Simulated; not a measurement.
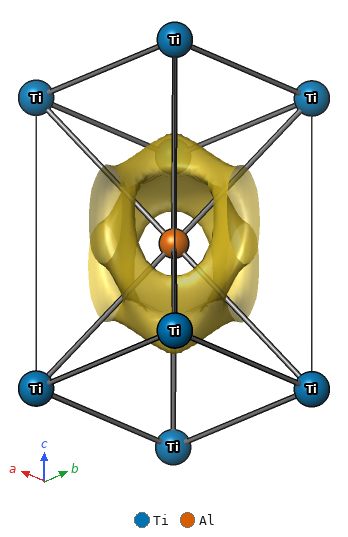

TiAl. Isosurface of the electron localisation function at 0.65 (yellow), seen at an oblique angle. Core shells and regions of very low density are left out. Sticks mark near contacts.

Space group P4/mmm; computed pressure about −8 GPa in this cell; computed without spin polarisation; PAW files of the earlier set (soft_1).

Computed with DFT PBEsol, scalar-relativistic, plane waves, PAW.

In a PAW calculation such maps are meaningful between the atoms, not at the nuclei.

Input file:

```
crystal:
  lattice:
    - [2.7482, 0.0, 0.0]
    - [0.0, 2.7482, 0.0]
    - [0.0, 0.0, 4.523]
  atoms:
    - { symbol: Ti, position: [0.0, 0.0, 0.0] }
    - { symbol: Al, position: [0.5, 0.5, 0.5] }
basis:
  ecutwfc: 520.0
kpoints:
  mp_grid: { grid: [16, 16, 12] }
hamiltonian:
  xc: pbesol
  pseudopotentials: { kind: paw, paw: { folder: soft_1 } }
scf:
  occupations: { method: gaussian, width: 0.15 }
output:
  forces: true
  stress: true
  eigenvalues: true
  write_density: true
  write_potential: true
  elf: true
  volumetric_format: npy
```

Run with:

```sh
dft run input.yaml --threads 1 --pin off --max-ram 2048MiB --backend cpu --events-out ev --progress --plain --runs-dir out
```

Below, planes, directions and counts refer to the conventional cell (a = 2.75 Å, b = 2.75 Å, c = 4.52 Å, α = 90.00°, β = 90.00°, γ = 90.00°).

Q: Identify the bonds, lone pairs and shells in this picture.

A: At this value the surface marks out sheets that run through the cell in two directions, counted in one cell of 2 atoms. Any copies at cell faces, edges or corners count once.

Values along the shortest contacts:
Al–Al (2.75 Å): the ELF peaks at about 0.70 between the atoms. Ti–Ti (2.75 Å): the ELF is about 0.30 at the midpoint.

Q: Metal or insulator at this level of theory?

A: It is gapless in this calculation (a metal or semimetal).

Cost: the PBEsol single point behind this (2 atoms in its input) needed 24 s of wall time on one thread of Arm Neoverse N1, with a peak memory of 0.42 GiB. The host was shared with other jobs. The program was a development build.
